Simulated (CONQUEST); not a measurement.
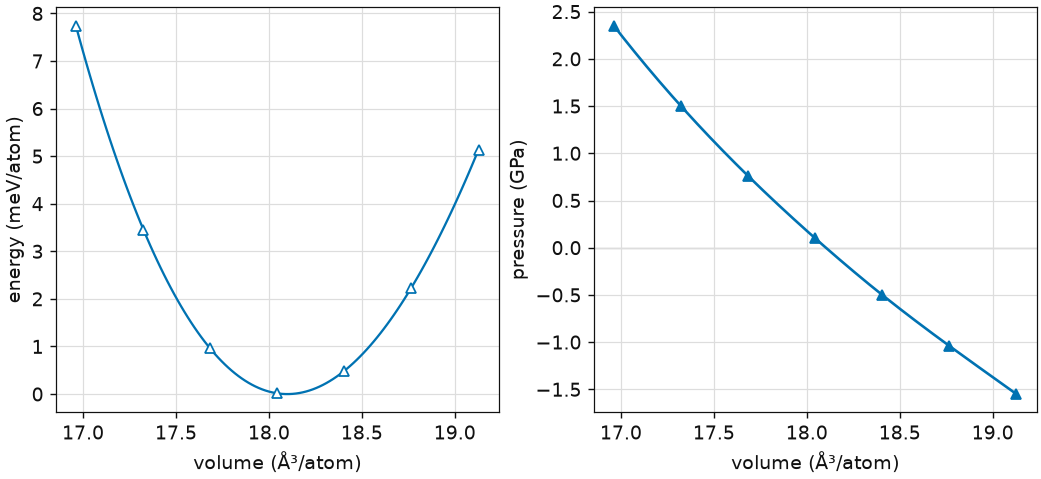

Plotted: energy and pressure against volume for Li₂Se, space group Fm-3m (No. 225).

The given structure:
```
CELL_PARAMETERS angstrom
4.24618 0.00000 0.00000
0.00000 4.24618 0.00000
0.00000 0.00000 6.00500
ATOMIC_POSITIONS crystal
Se 0.00000 0.00000 0.00000
Se 0.50000 0.50000 0.50000
Li 0.00000 0.50000 0.25000
Li 0.50000 0.00000 0.75000
Li 0.00000 0.50000 0.75000
Li 0.50000 0.00000 0.25000
```

Calculation (CONQUEST 1.3): DFT in numerical atomic orbitals with pseudopotentials, no spin polarisation; energies at scaled volumes of the given cell, shape and fractions fixed, counted from the fit's minimum, third-order Birch-Murnaghan fit. Level: PBEsol.

| setting | value |
| --- | --- |
| k mesh | 6×6×5 |
| occupations | Fermi–Dirac |
| smearing width | 0.05 eV |
| potentials | PseudoDojo NC PBEsol |
| program settings | basis DZP, grid points 40,40,60 |

> How stiff is the solid, and where is its volume at rest?

A third-order Birch–Murnaghan fit gives V0 = 18.10 Å³/atom, B0 = 31 GPa and B′ = 4.2.

> How does the pressure vary with volume?

It falls from 2.35 GPa at volume 16.96 Å³/atom to −1.55 GPa at 19.13 Å³/atom, and changes sign near 18.11 Å³/atom.

Time and hardware: a run of the PBEsol equation of state behind this needed 11 min on one thread of AMD EPYC 7R43 (Zen 3). The host was shared with other jobs, which can slow a run.
